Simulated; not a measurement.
# GdMg: single-point calculation

The run: single-point calculation of GdMg (Pm-3m, 4 atoms in the cell). Method and program: DFT, RPBE, plane waves, PAW, Ueff = 1 eV on Gd f, spin-polarised.

The structure derives from an entry of the Crystallography Open Database. Figures and captions count atoms from 1; the log counts them from 0 in places.

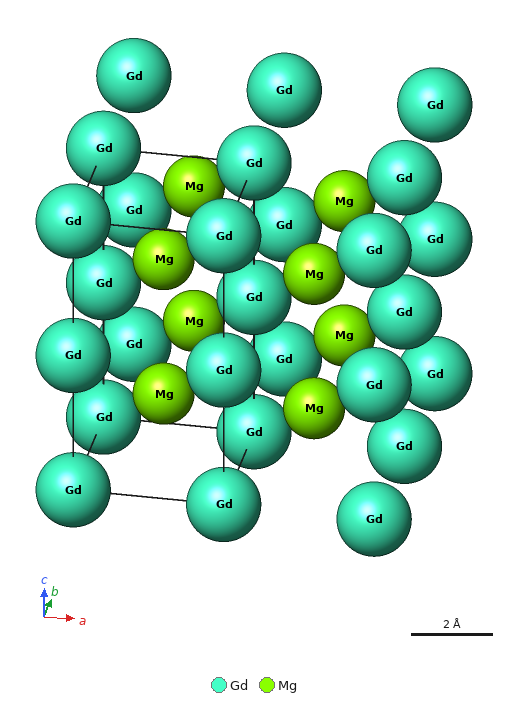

Figure 1. The structure (spheres-only view of the cell of the calculation, repeated 2 × 2 × 1, seen at an oblique angle).

Input
```yaml
crystal:
  lattice:
    - [3.824, 0.0, 0.0]
    - [0.0, 3.824, 0.0]
    - [0.0, 0.0, 7.648]
  atoms:
    - { symbol: Gd, position: [0.0, 0.0, 0.0], spin: 7.0 }
    - { symbol: Gd, position: [0.0, 0.0, 0.5], spin: -7.0 }
    - { symbol: Mg, position: [0.5, 0.5, 0.25] }
    - { symbol: Mg, position: [0.5, 0.5, 0.75] }
magnetization:
  spin_polarized: true
kpoints:
  mp_grid: { grid: [8, 8, 4] }
scf:
  occupations: { method: fermi_dirac, width: 0.05 }
hamiltonian:
  xc: rpbe
  pseudopotentials: { kind: paw }
  hubbard: { sites: [{ species: Gd, l: f, u_eff: 1.0 }], double_counting: fll }
output:
  forces: true
  stress: true
  eigenvalues: true
  populations: true
  write_density: true
  write_potential: true
  elf: true
  volumetric_format: npy
```

Launch command:
```bash
dft run input.yaml --threads 2 --pin off --max-ram 6144MiB --backend cpu --events-out ev --progress --plain --runs-dir out
```

Log
```
Gd: projections on atomic orbitals take those of the free atom [Kr 4d10] 4f7 5s2 5p6 5d1 6s2, of charge +0.00 (hamiltonian.pseudopotentials.projection_atoms); the dataset's partial waves leave at most 2.5e-4 of an orbital's norm unspanned inside its sphere
Mg: projections on atomic orbitals take those of the free atom [He] 2s2 2p6 3s2, of charge +0.00 (hamiltonian.pseudopotentials.projection_atoms); the dataset's partial waves leave at most 2.0e-8 of an orbital's norm unspanned inside its sphere
Engine: dft, aarch64-unknown-linux-gnu
Pseudopotentials: kind: paw
Pseudopotential: Gd, paw, valence charge 18, recommended cutoff 420 eV (normal), Gd.paw
Pseudopotential: Mg, paw, valence charge 10, recommended cutoff 420 eV (normal), Mg.paw
Functional definition: RPBE
  parameter kappa = 0.804
  parameter beta = 0.06672455060314922
  exchange = rpbe_x(kappa = kappa, mu = beta*pi^2/3)
  correlation = pbe_c(beta = beta)
Crystal: 4 atoms, lattice volume = 111.837 Å³
Basis set: ecut = 420 eV, 2153 PW (Γ), exchange–correlation on 54×54×108 points (8 copies of the dense FFT grid, shifted against one another)
Bands: 42, of which v1, the nominal top of the filled ones, is band 28 counted from 1 (27 counted from 0)
Symmetry: 16 space group operations
Space group: P4/mmm (ITA 123), of the structure as read, at distance tolerance 4.8e-5 Å
Magnetic group: BNS 123.348 (UNI 1008), of the structure as read, at distance tolerance 4.8e-5 Å
k-points: 45 of 256
Non-local potential: Gd, projectors of the file, l = 0: 3, l = 1: 2, l = 2: 2, l = 3: 3
Non-local potential: Mg, projectors of the file, l = 0: 3, l = 1: 2, l = 2: 1
PAW form: soft (Blöchl's): semilocal exchange-correlation on the pseudo side does not see the compensation charge
PAW frozen core: Gd, regenerated for the run's functional, and the local potential with it (the file was generated under x = pbe(κ = 0.804, μ = 0.2195149727645171), c = pbe(β = 0.06672455060314922))
PAW frozen core: Mg, regenerated for the run's functional, and the local potential with it (the file was generated under x = pbe(κ = 0.804, μ = 0.2195149727645171), c = pbe(β = 0.06672455060314922))
PAW one-centre angular grid: Gd, 590 points (default); XC on 64 Gauss nodes
PAW one-centre angular grid: Mg, 110 points (default); XC on 64 Gauss nodes
Initial density: superposition of atomic densities (chi_scale 0.1, normalization cell)
Starting moments: Σ|m| = 14 μB on 2 of 4 sites
Starting magnetic order: antiferromagnet; a translation exchanges its spin sublattices: spin-degenerate at every k-point
Initial wavefunctions: pseudopotential atomic-orbital guess
Functional: x = rpbe, c = pbe(β = 0.06672455060314922)
iter 1 solved again at ethr=8.32e-4 eV; its pass at ethr=3.10e-3 eV (dr2=4.66e-1 eV) is discarded
SCF iter   1: F=—  HF=-22539.193796 eV  |F-HF|=—  |Δ(HF+E_count)|=         —  Δρ=1.86e-2 (↑1.86e-2 ↓1.86e-2)  dr2=4.65e-1  dr2_m=2.48e-1  M=0.000 μB ∫|m|=14.360 μB  β_m=0.30  ethr=8.32e-4  ⟨swp⟩=1.8  Hψ=9688  notcnv=0
Mixer restart at iter 1: flushing history
preconditioner: auto → Kerker (q_TF=auto, 2.431 Å⁻¹)  [metal: Δε(μ)=0.010 eV  Ē_g=5.167 eV  σ=0.050 eV  W_gap=0.05  n_scr=28 (ndim 8)  ℏωp=17.2 eV  f_vac=0.000  D(μ)=7.32/eV (n_scr^D=76)]
spin=Collinear: Kerker preconditioning applied to the charge; magnetization (m = ρ↑ − ρ↓) channel mixes plain (no charge-response kernel on spin).
SCF iter   2: F=—  HF=-22539.391564 eV  |F-HF|=—  |Δ(HF+E_count)|=   1.98e-1  Δρ=1.58e-2 (↑1.58e-2 ↓1.58e-2)  dr2=3.63e-1  dr2_m=1.77e-1  M=0.000 μB ∫|m|=14.469 μB  β_m=0.39  ethr=8.30e-4  ⟨swp⟩=2.0  Hψ=2173  notcnv=0
SCF iter   3: F=—  HF=-22539.819550 eV  |F-HF|=—  |Δ(HF+E_count)|=   4.28e-1  Δρ=6.97e-3 (↑6.97e-3 ↓6.97e-3)  dr2=9.80e-2  dr2_m=3.03e-2  M=0.000 μB ∫|m|=14.884 μB  β_m=0.75  ethr=6.49e-4  ⟨swp⟩=3.0  Hψ=4220  notcnv=0  defer=45
SCF iter   4: F=—  HF=-22539.931902 eV  |F-HF|=—  |Δ(HF+E_count)|=   1.12e-1  Δρ=1.28e-3 (↑1.28e-3 ↓1.28e-3)  dr2=3.68e-3  dr2_m=3.21e-4  M=0.000 μB ∫|m|=15.220 μB  β_m=0.66  ethr=1.75e-4  ⟨swp⟩=3.5  Hψ=4331  notcnv=0  defer=54
SCF iter   5: F=—  HF=-22539.929995 eV  |F-HF|=—  |Δ(HF+E_count)|=   1.91e-3  Δρ=5.80e-4 (↑5.80e-4 ↓5.80e-4)  dr2=7.89e-4  dr2_m=1.76e-4  M=0.000 μB ∫|m|=15.240 μB  β_m=0.64  ethr=6.57e-6  ⟨swp⟩=3.0  Hψ=3811  notcnv=0  defer=43
SCF iter   6: F=—  HF=-22539.930545 eV  |F-HF|=—  |Δ(HF+E_count)|=   5.50e-4  Δρ=2.91e-4 (↑2.91e-4 ↓2.91e-4)  dr2=2.72e-4  dr2_m=3.29e-5  M=0.000 μB ∫|m|=15.244 μB  β_m=0.82  ethr=1.41e-6  ⟨swp⟩=2.0  Hψ=3065  notcnv=0  defer=43
SCF iter   7: F=—  HF=-22539.930734 eV  |F-HF|=—  |Δ(HF+E_count)|=   1.89e-4  Δρ=8.24e-5 (↑8.24e-5 ↓8.24e-5)  dr2=3.28e-5  dr2_m=1.96e-6  M=0.000 μB ∫|m|=15.256 μB  β_m=0.91  ethr=4.85e-7  ⟨swp⟩=2.0  Hψ=3072  notcnv=0  defer=43
SCF iter   8: F=—  HF=-22539.930745 eV  |F-HF|=—  |Δ(HF+E_count)|=   1.12e-5  Δρ=2.16e-5 (↑2.16e-5 ↓2.16e-5)  dr2=3.25e-6  dr2_m=5.49e-8  M=0.000 μB ∫|m|=15.260 μB  β_m=0.95  ethr=5.86e-8  ⟨swp⟩=2.0  Hψ=2586  notcnv=0  defer=43
SCF iter   9: F=—  HF=-22539.930745 eV  |F-HF|=—  |Δ(HF+E_count)|=   2.15e-7  Δρ=5.59e-6 (↑5.59e-6 ↓5.59e-6)  dr2=7.51e-8  dr2_m=1.51e-8  M=0.000 μB ∫|m|=15.261 μB  β_m=0.98  ethr=5.80e-9  ⟨swp⟩=2.0  Hψ=3028  notcnv=0  defer=43
SCF iter  10: F=-22539.930746 eV  HF=-22539.930746 eV  |F-HF|=5.47e-9  |Δ(HF+E_count)|=   1.71e-7  Δρ=2.92e-6 (↑2.92e-6 ↓2.92e-6)  dr2=1.21e-8  dr2_m=5.15e-9  M=0.000 μB ∫|m|=15.261 μB  ethr=1.34e-10  ⟨swp⟩=12.8  Hψ=12472  notcnv=0
SCF 1 converged in 10 iterations: F = -22539.930746 eV  dr2 = 1.21e-8
  greatest PAW one-centre occupation: 1.000 electrons in one spin orbital (limit 2), on the Mg atom at site 3 (counted from 0), in its partial waves of l = 0
```

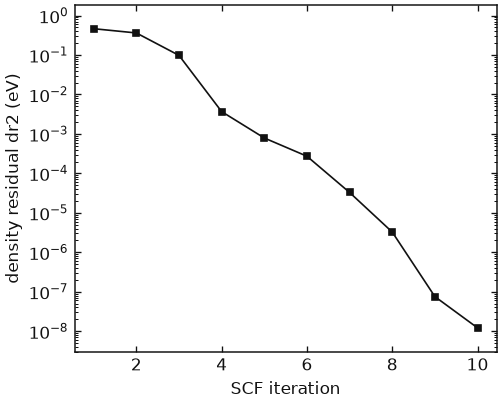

Figure 2. Convergence of the self-consistent field: density residual dr2 against the SCF iteration. The residual falls at every step.

```
WARN: an SCF from ferromagnetic starting moments (-7.00, -7.00, 0.00, 0.00 Bohr magnetons, atom by atom) was not made, by what the run has read of turns of its moments that order reads lower: the deck asks for what bars it, or types moments that do (magnetization.spin_polarized, in the input reference, names some of the keys), or the run goes by scf.lower_state_search: light, the default, which as a rule tries one only behind a close that has lost an order of both signs, or on which an open d or half-filled 4f shell of a PAW file has lost a moment that was set nearer to Hund's than to what is left; or, under a Hubbard U, one that names an f shell that the input leaves bare beside given moments, or a larger moment for a shell of low spin that is given one. standard, with a start from the atoms, tries one behind each close (in a relaxation, ahead of its steps or at their end). To set out from that order, type those moments (crystal.atoms[].spin; where shells were raised to Hund's moment, beside crystal.symmetry.detect: false) under scf.lower_state_search: light. The bands of the close that named these starting moments, or of the one ahead of a search that led to it (under cold or Methfessel-Paxton smearing those of the Gaussian ahead of it) read a cost of -8.09 meV for the turn to them, carried on from a small turn
SCF converged after 10 iterations
Magnetization: 0.0000 μB (28.0000 up, 28.0000 down)
Absolute magnetization: 15.2596 μB (∫|ρ↑−ρ↓|, with the PAW one-centre terms)
Spin contamination: 7.3359 ħ² per cell (⟨S²⟩ above its minimum at these occupations)
Per-site moments (μB) at R_I (Å): [(7.255841578171576, 1.3660684719295735), (-7.255841578171576, 1.3660684719295735), (-1.7146230210678032e-15, 1.3660684719295735), (1.8611796473486835e-15, 1.3660684719295735)]
Free energy (F): -22539.930746 eV
Harris-Foulkes:  -22539.930746 eV  (|F-HF|=5.47e-9)
Internal energy: -22539.894293 eV  (E = F + TS)
E sigma→0 (E₀):  -22539.912519 eV
Entropy (-TS):   -0.036453 eV (-9.113 meV/atom)
Fermi energy:    9.529491 eV
--- Per-component energies (eV) ---
  E_band       = -804.083111
  E_kinetic    = 955.266436
  E_local      = -7539.116965  (includes V_loc(G=0)·N_el)
  E_nonlocal   = 764.382129
  E_hartree    = 2929.079887
  E_xc         = -524.612394
  E_vxc        = -579.068351  (∫ρ·V_xc dr)
  E_hubbard    = 0.067491  (on-site DFT+U / exact-exchange correction)
  E_vhub       = -6.927236  (the Hubbard potential's part of the band-sum identity)
  E_paw        = -13507.456307  (= ΣΔE_a)
  E_vpaw       = -256.775749  (= ΣTr[D̂ρ^β])
  E_aug_tail   = -0.000005  (compensation charges beyond the density's cutoff)
  E_ewald      = -5617.183765
  E_core_change = -0.320800  (= ΣΔE_core)
  E_smearing   = -0.036453  (= −TS)
  E_closure    = -0.000000  (closes the sum)
  Σ components = -22539.930746   (vs F -22539.930746, Δ=0.00e0)
--- Forces (eV/Å), atoms counted from 1 ---
  atom   1  Gd    -0.00000000     0.00000000     0.00000000
  atom   2  Gd     0.00000000    -0.00000000     0.00000000
  atom   3  Mg     0.00000000     0.00000000    -0.00000000
  atom   4  Mg     0.00000000     0.00000000     0.00000000
  max |Σ_I F_I| component: 7.49e-29 eV/Å
--- Stress (GPa, compression-positive) ---
        1.360562       0.000000       0.000000
        0.000000       1.360562       0.000000
        0.000000       0.000000       1.919958
  P = ⅓ Tr σ = 1.5470 GPa (15.470 kbar)
--- Band table (eV; the first three rows and the last of 90) ---
  k-point 0 ↑: bands = ["-65.9813", "-65.9813", "-35.9574", "-32.7311", "-32.5498", "-32.5498", "-32.5497", "-32.5497", "-32.5486", "-32.5475", "-13.3487", "-13.2286", "-13.2286", "-10.9897", "-10.8054", "-10.8054", "3.9460", "3.9470", "3.9656", "3.9722", "3.9722", "3.9768", "3.9867", "3.9867", "6.6556", "6.9777", "8.9901", "9.2566", "10.2148", "10.2568", "10.2597", "10.2597", "10.3305", "10.3305", "10.3384", "10.4798", "11.0651", "11.0651", "13.0494", "13.5250", "13.5250", "14.1938"]
  k-point 1 ↑: bands = ["-65.9813", "-65.9813", "-35.9574", "-32.7311", "-32.5498", "-32.5498", "-32.5497", "-32.5497", "-32.5490", "-32.5470", "-13.3463", "-13.2286", "-13.2286", "-10.9940", "-10.8055", "-10.8055", "3.9455", "3.9469", "3.9722", "3.9722", "3.9768", "3.9866", "3.9866", "4.1670", "5.7047", "7.9950", "9.0236", "9.2606", "10.2197", "10.2365", "10.2575", "10.2575", "10.3155", "10.3155", "10.3381", "10.3902", "11.2518", "11.2518", "12.8503", "12.8503", "13.0598", "13.9430"]
  k-point 2 ↑: bands = ["-65.9813", "-65.9813", "-35.9574", "-32.7311", "-32.5497", "-32.5497", "-32.5497", "-32.5497", "-32.5494", "-32.5467", "-13.3439", "-13.2286", "-13.2286", "-10.9983", "-10.8055", "-10.8055", "3.9451", "3.9469", "3.9722", "3.9722", "3.9768", "3.9864", "3.9864", "4.5988", "4.9699", "8.7899", "9.0603", "9.0754", "10.2055", "10.2398", "10.2546", "10.2546", "10.2849", "10.3044", "10.3044", "10.3379", "11.5613", "11.5613", "12.2793", "12.2793", "13.0704", "13.4964"]
  k-point 44 ↓: bands = ["-65.9812", "-65.9812", "-35.9386", "-32.7045", "-32.5515", "-32.5515", "-32.5515", "-32.5515", "-32.5492", "-32.5492", "-13.4159", "-13.4159", "-13.2975", "-11.0300", "-11.0300", "-10.9367", "3.9437", "3.9455", "3.9455", "3.9777", "3.9904", "3.9904", "3.9947", "7.2435", "7.5950", "8.6309", "8.6309", "8.9620", "8.9620", "10.0507", "10.1796", "10.2969", "10.2969", "10.3420", "10.3420", "10.3574", "10.6576", "10.7762", "12.6665", "12.6665", "12.9333", "12.9333"]
Occupation matrices written to [file]
--- Löwdin populations: 4 sites ---
  site symbol       q [e]    m [muB]
     0     Gd     18.6672     7.6172
     1     Gd     18.6672    -7.6172
     2     Mg      8.9844    -0.0000
     3     Mg      8.9844    -0.0000
  spilling = 0.012442 (of n_electrons = 56.000000)
```

File v_z.tsv
```
# z_ang	v_es[eV]	v_tot_up[eV]	v_tot_dn[eV]
# format = dft-planar-average/11
# xc	rpbe
# density_cutoff_ev	1680
# datasets	Gd=:simpson_from_first_knot:soft:shift=331386	Mg=:simpson_from_first_knot:soft:shift=869503
# lattice	3.824000000	0.000000000	0.000000000
# lattice	0.000000000	3.824000000	0.000000000
# lattice	0.000000000	0.000000000	7.648000000
# sites	4
# site	64	0.000000000	0.000000000	0.000000000
# site	64	0.000000000	0.000000000	3.824000000
# site	12	1.912000000	1.912000000	1.912000000
# site	12	1.912000000	1.912000000	5.736000000
0.000000	1.435477e-1	-1.141771e1	-1.074622e1
0.141630	3.744092e-1	-1.109833e1	-1.042831e1
0.283259	1.031641e0	-1.016192e1	-9.497176e0
0.424889	2.041096e0	-8.704301e0	-8.049977e0
0.566519	3.321210e0	-6.847408e0	-6.210068e0
0.708148	4.765764e0	-4.784399e0	-4.174703e0
0.849778	6.159928e0	-2.800423e0	-2.235527e0
0.991407	7.217337e0	-1.182507e0	-6.785996e-1
1.133037	7.707885e0	-3.434224e-1	8.785790e-2
1.274667	7.540662e0	-5.076607e-1	-1.430536e-1
1.416296	6.756689e0	-1.513117e0	-1.217281e0
1.557926	5.568000e0	-2.951367e0	-2.748246e0
1.699556	4.396859e0	-4.260170e0	-4.149255e0
1.841185	3.681067e0	-5.028152e0	-4.993083e0
1.982815	3.681067e0	-4.993083e0	-5.028152e0
2.124444	4.396859e0	-4.149255e0	-4.260170e0
2.266074	5.568000e0	-2.748246e0	-2.951367e0
2.407704	6.756689e0	-1.217281e0	-1.513117e0
2.549333	7.540662e0	-1.430536e-1	-5.076607e-1
2.690963	7.707885e0	8.785790e-2	-3.434224e-1
2.832593	7.217337e0	-6.785996e-1	-1.182507e0
2.974222	6.159928e0	-2.235527e0	-2.800423e0
3.115852	4.765764e0	-4.174703e0	-4.784399e0
3.257481	3.321210e0	-6.210068e0	-6.847408e0
3.399111	2.041096e0	-8.049977e0	-8.704301e0
3.540741	1.031641e0	-9.497176e0	-1.016192e1
3.682370	3.744092e-1	-1.042831e1	-1.109833e1
3.824000	1.435477e-1	-1.074622e1	-1.141771e1
3.965630	3.744092e-1	-1.042831e1	-1.109833e1
4.107259	1.031641e0	-9.497176e0	-1.016192e1
4.248889	2.041096e0	-8.049977e0	-8.704301e0
4.390519	3.321210e0	-6.210068e0	-6.847408e0
4.532148	4.765764e0	-4.174703e0	-4.784399e0
4.673778	6.159928e0	-2.235527e0	-2.800423e0
4.815407	7.217337e0	-6.785996e-1	-1.182507e0
4.957037	7.707885e0	8.785790e-2	-3.434224e-1
5.098667	7.540662e0	-1.430536e-1	-5.076607e-1
5.240296	6.756689e0	-1.217281e0	-1.513117e0
5.381926	5.568000e0	-2.748246e0	-2.951367e0
5.523556	4.396859e0	-4.149255e0	-4.260170e0
5.665185	3.681067e0	-4.993083e0	-5.028152e0
5.806815	3.681067e0	-5.028152e0	-4.993083e0
5.948444	4.396859e0	-4.260170e0	-4.149255e0
6.090074	5.568000e0	-2.951367e0	-2.748246e0
6.231704	6.756689e0	-1.513117e0	-1.217281e0
6.373333	7.540662e0	-5.076607e-1	-1.430536e-1
6.514963	7.707885e0	-3.434224e-1	8.785790e-2
6.656593	7.217337e0	-1.182507e0	-6.785996e-1
6.798222	6.159928e0	-2.800423e0	-2.235527e0
6.939852	4.765764e0	-4.784399e0	-4.174703e0
7.081481	3.321210e0	-6.847408e0	-6.210068e0
7.223111	2.041096e0	-8.704301e0	-8.049977e0
7.364741	1.031641e0	-1.016192e1	-9.497176e0
7.506370	3.744092e-1	-1.109833e1	-1.042831e1
```

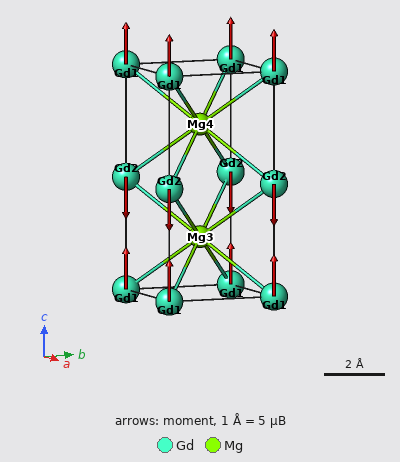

Figure 3. Magnetic moments of the sites as red arrows (ball-and-stick view of the cell of the calculation, seen slightly off an axis; atoms are numbered from 1 in the order of the input); small moments hardly show. The run is collinear, so the axis drawn is arbitrary. Site moments: Gd1 (7.26 μB); Gd2 (−7.26 μB). They are counted near the atoms and needn't add up to the moment of the cell.

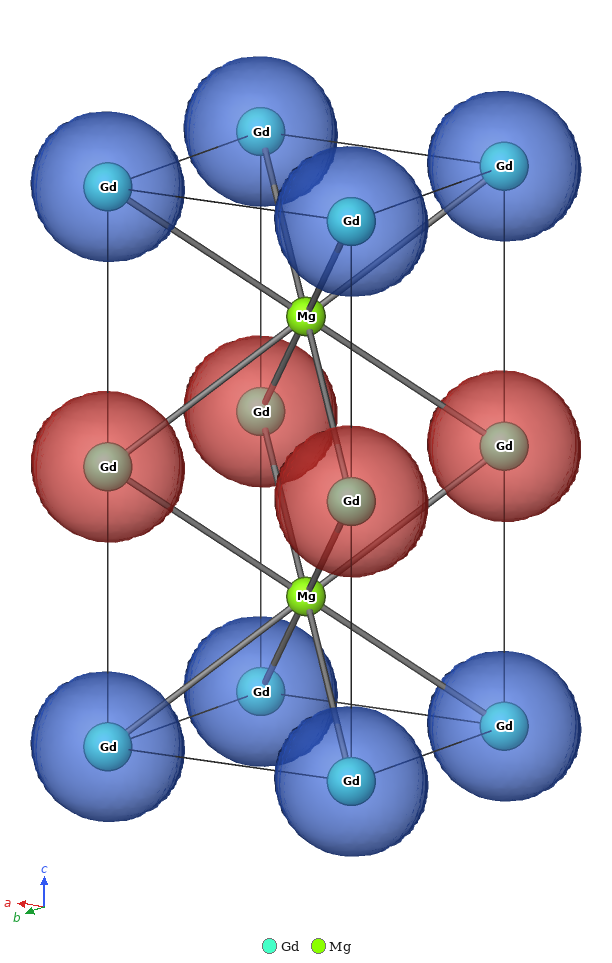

Figure 4. Isosurfaces of the spin density (up minus down) at +0.1 (blue) and −0.1 e/Å³ (red), seen at an oblique angle. Sticks mark near contacts. The outline is the cell set on symmetry axes of the magnetic structure. The cell of the calculation (4 atoms) carries 0.0 μB net. Core electrons are frozen (PAW), so the fields are smoothed inside the atomic spheres.

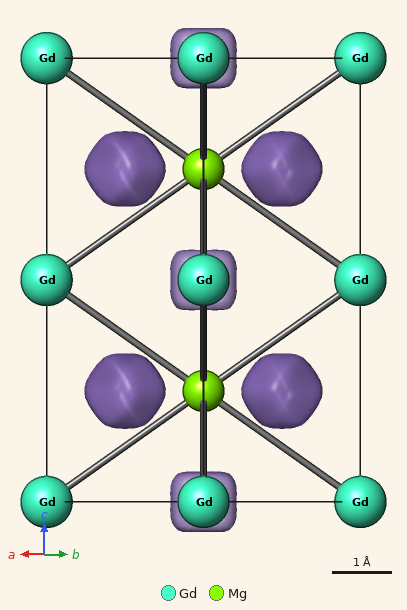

Figure 5. Isosurface of the ELF at 0.65 (purple), seen along [110]. Only the valence region is drawn (cores and ρ < 0.01 e/Å³ removed). Sticks mark near contacts. The outline is the cell set on symmetry axes of the magnetic structure. Values along the shortest contacts: Gd–Mg (3.31 Å): the ELF is about 0.20 at the midpoint; no shared electron pair.

Results in brief

```tsv
quantity	value
outcome	converged
space group (tolerance 0.01 Å)	Pm-3m (221)
electrons treated	56
free energy	−22539.9307 eV
Fermi energy	9.529 eV
net moment of the cell	0.00 μB
integrated absolute moment	15.26 μB
pressure	1.55 GPa
largest force (length of the vector)	under 0.001 eV/Å
hardware	2 threads of Arm Neoverse V1, 24 GiB of memory available, shared host
wall time	18 s (CPU time 34 s)
peak memory	0.71 GiB
```

Settings chosen away from the usual ones: hamiltonian.hubbard = {"sites": [{"species": "Gd", "l": "f", "u_eff": 1.0}], "double_counting": "fll"}, hamiltonian.xc = "rpbe". The electronic state found may not be the lowest one. Warnings of the run: another magnetic order may lie lower. DFT+U on an f shell has many self-consistent states, and spin–orbit coupling is left out here.
